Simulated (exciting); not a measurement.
**Al3Pd: 7 runs along one coordinate**

System: Al3Pd (4 atoms in the cell).
Method: Kohn-Sham DFT of a periodic cell, PBEsol, all-electron LAPW+lo, shipped species files, no spin polarisation (exciting sodium).

The 7 runs differ only in the geometry, by an even scaling of the cell at fixed fractional positions. The structure derives from a Materials Project entry.

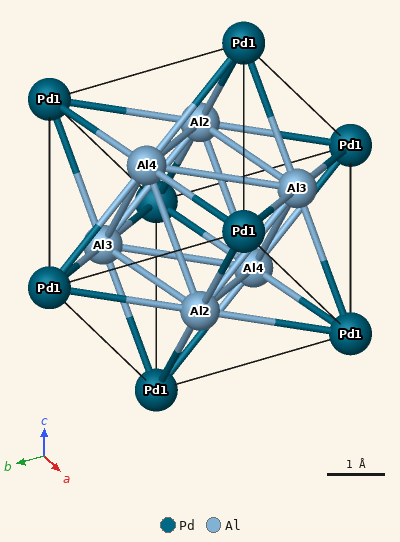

Figure 1. The structure of run 4 (ball-and-stick view of the cell of the calculation, seen at an oblique angle; atoms are numbered from 1 in the order of the input).

**Input of run 4**
```
<input>
  <title>Al3Pd</title>
  <structure speciespath="./" tshift="false">
    <crystal scale="1">
      <basevect>7.458578938547 0.000000000000 0.000000000000</basevect>
      <basevect>0.000000000000 7.458578938547 0.000000000000</basevect>
      <basevect>0.000000000000 0.000000000000 7.458578938547</basevect>
    </crystal>
    <species speciesfile="Pd.xml" rmt="2.3">
      <atom coord="0.000000000000 0.000000000000 0.000000000000"/>
    </species>
    <species speciesfile="Al.xml" rmt="2">
      <atom coord="0.500000000000 0.500000000000 0.000000000000"/>
      <atom coord="0.500000000000 0.000000000000 0.500000000000"/>
      <atom coord="0.000000000000 0.500000000000 0.500000000000"/>
    </species>
  </structure>
  <groundstate do="fromscratch" ngridk="7 7 7" rgkmax="7.8" gmaxvr="14" lmaxapw="10" lmaxmat="10" lmaxvr="8" xctype="GGA_PBE_SOL" stype="Fermi Dirac" swidth="0.00183747" nempty="18" ValenceRelativity="iora*" epsengy="1e-05" epspot="1e-05" maxscl="60" tforce="true" outputlevel="normal"/>
</input>
```

Command:
```bash
OMP_NUM_THREADS=1 exciting_smp
```

Lattice vectors (Å) and fractional positions of run 4:
```
   3.946910    0.000000    0.000000
   0.000000    3.946910    0.000000
   0.000000    0.000000    3.946910
Pd  0.000000  0.000000  0.000000
Al  0.500000  0.500000  0.000000
Al  0.500000  0.000000  0.500000
Al  0.000000  0.500000  0.500000
```

Run 3 has the same physical settings and fractional positions; its lattice vectors (Å) are:
```
   3.920420    0.000000    0.000000
   0.000000    3.920420    0.000000
   0.000000    0.000000    3.920420
```

**Results, with one run withheld**

| run | volume per atom (Å³) | free energy per atom, from the lowest run given (meV) |
| --- | --- | --- |
| 1 | 14.449 | 10.97 |
| 2 | 14.756 | 2.28 |
| 3 | 15.064 | ? |
| 4 | 15.371 | 0.00 |
| 5 | 15.679 | 5.80 |
| 6 | 15.986 | 14.81 |
| 7 | 16.294 | 27.60 |

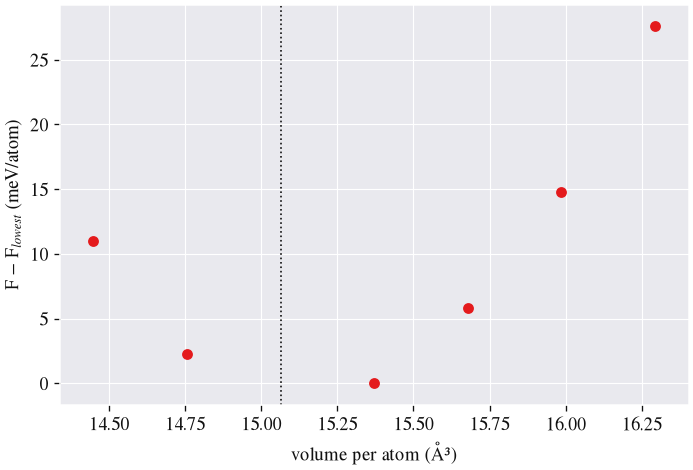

Figure 2. Free energy per atom of the runs given; the dotted line marks run 3.

Estimate the energy of run 3 from the others.

A cubic polynomial in V^(−2/3) (the Birch–Murnaghan form), fitted to the 6 runs given, misses them by at most 0.16 meV per atom. With x = V^(−2/3) − 0.16156 Å⁻², it reads F = 0.44438 − 1800.7 x + 4.651e+05 x² + 9.1128e+05 x³ (meV per atom). At run 3 it gives −1.19 meV per atom, and the run itself gives −1.16. The fit has its minimum at 15.128 Å³ per atom, where V d²F/dV² gives 118 GPa: the bulk modulus at this level, since symmetry fixes the shape and the positions.

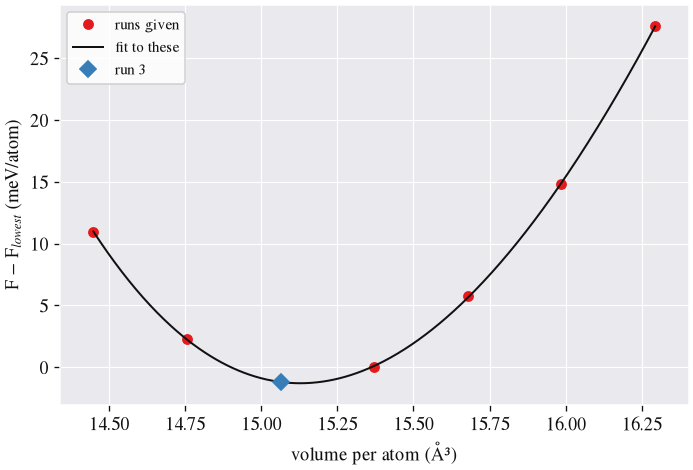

Figure 3. The fit and the withheld run.

**Some lines of the output (run 3)**
```
[...]
 DOS at Fermi energy (states/Ha/cell)       :        83.43503752
 Absolute change in total energy   (target) :  0.239642E-04  ( 0.100000E-04)
 Total energy                               :     -5771.70279720
 Fermi energy                               :         0.32627529
 DOS at Fermi energy (states/Ha/cell)       :        83.43502952
 Absolute change in total energy   (target) :  0.110666E-04  ( 0.100000E-04)
 Total energy                               :     -5771.70279792
 DOS at Fermi energy (states/Ha/cell)       :        83.43502777
 Absolute change in total energy   (target) :  0.721146E-06  ( 0.100000E-04)
 Total energy                               :     -5771.70279862
 DOS at Fermi energy (states/Ha/cell)       :        83.43502649
 Absolute change in total energy   (target) :  0.692442E-06  ( 0.100000E-04)
 Total energy                               :     -5771.70279892
 DOS at Fermi energy (states/Ha/cell)       :        83.43502589
```

Wall times with 4 atoms in the input: PBEsol equation of state (6 runs), 88 s to 2.6 min each; PBEsol single point, 2.1 min. They ran on one thread of AMD EPYC 7R43 (Zen 3). This isn't a like-for-like benchmark. The hosts were shared, so the times are rough.
